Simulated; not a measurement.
# TiSi: what the fields show

```xyz
4
Lattice="3.7989 0.0000 0.0000 0.0000 3.6134 0.0000 0.0000 0.0000 4.2790" Properties=species:S:1:pos:R:3 pbc="T T T"
Ti    0.0000    0.0000    0.1919
Ti    0.0000    1.8067    2.3313
Si    1.8995    1.8067    0.2424
Si    1.8995    0.0000    2.3819
```

Space group Amm2; a structure from a database of computed crystals, not necessarily the ambient phase.

These are results of an electronic-structure code Kohn-Sham DFT of a periodic cell, PBE, all-electron PAW datasets made for the crystal, not measurements.

Core electrons are frozen (PAW), and the valence fields are smoothed inside the atomic spheres.

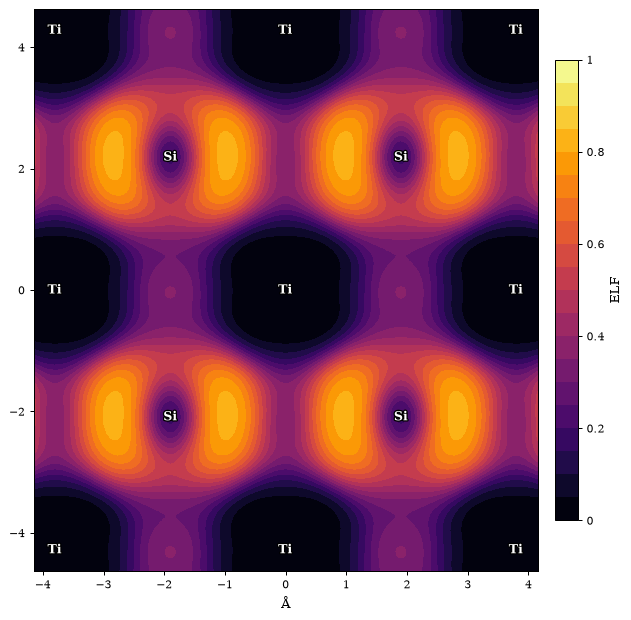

Figure 1. Electron localisation function on the (010) plane of the conventional cell.

**Read the bonding off the picture.**

- The section cuts through Ti and Si sites.
- Ti–Si (2.82 Å): the ELF peaks at about 0.70 in the valence shell of Si, 0.9 Å from its nucleus, and is about 0.45 at the midpoint.
- Ti–Si (2.90 Å): the ELF peaks at about 0.70 in the valence shell of Si, 0.9 Å from its nucleus, and is about 0.40 at the midpoint.

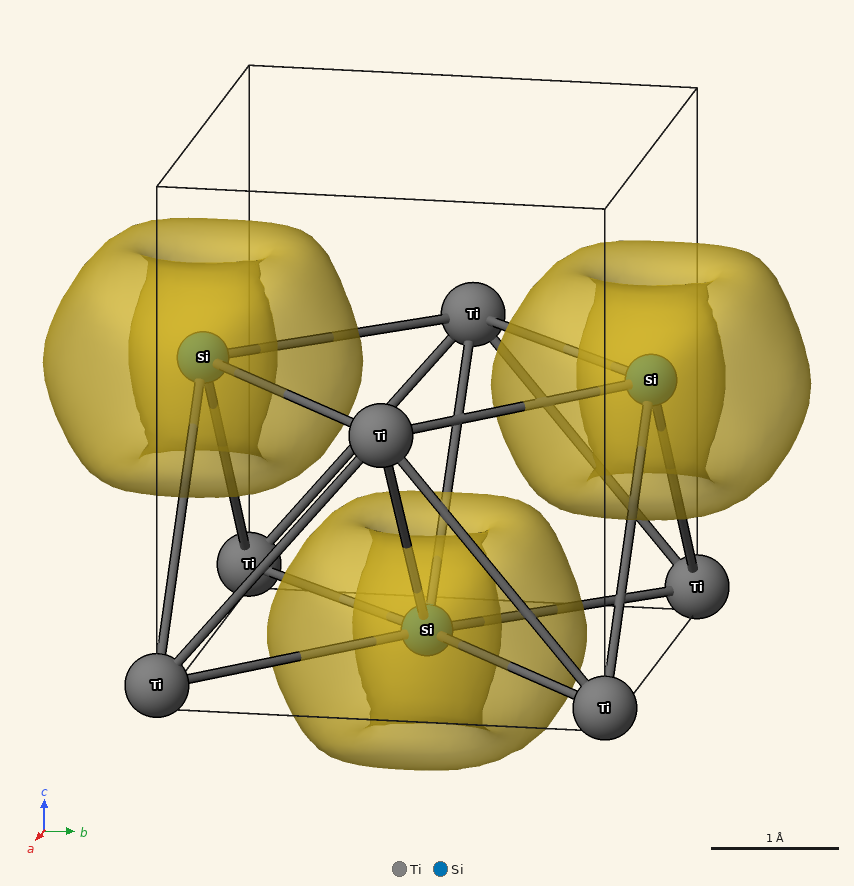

Figure 2. Isosurface of the ELF at 0.6 (yellow), seen slightly off an axis. Core shells are left out. Sticks mark near contacts.

**What do the ELF domains correspond to?**

The surface consists of two regions wrapped around Si (the valence shell of each), counted in one cell of 4 atoms. Regions shared between cells count once. Along the contacts the grid gives the following. Ti–Si (2.62 Å): the ELF peaks at about 0.75 in the valence shell of Si, 0.9 Å from its nucleus, and is about 0.50 at the midpoint. Ti–Ti (2.80 Å): the ELF is about 0.45 at the midpoint.

**Metal or insulator at this level of theory?**

It is metallic or semimetallic at this level of theory: no gap opens.

The run behind this (2 atoms in its input) needed 27 s of wall time on one thread of Intel Xeon at 2.5 GHz (Skylake/Cascade Lake), with a peak memory of 0.48 GiB. Command: `dft run input.yaml --threads 1 --pin off --max-ram 3072MiB --backend cpu --events-out ev --progress --plain --runs-dir out`. The host was shared, so the time is rough. The program was a development build.
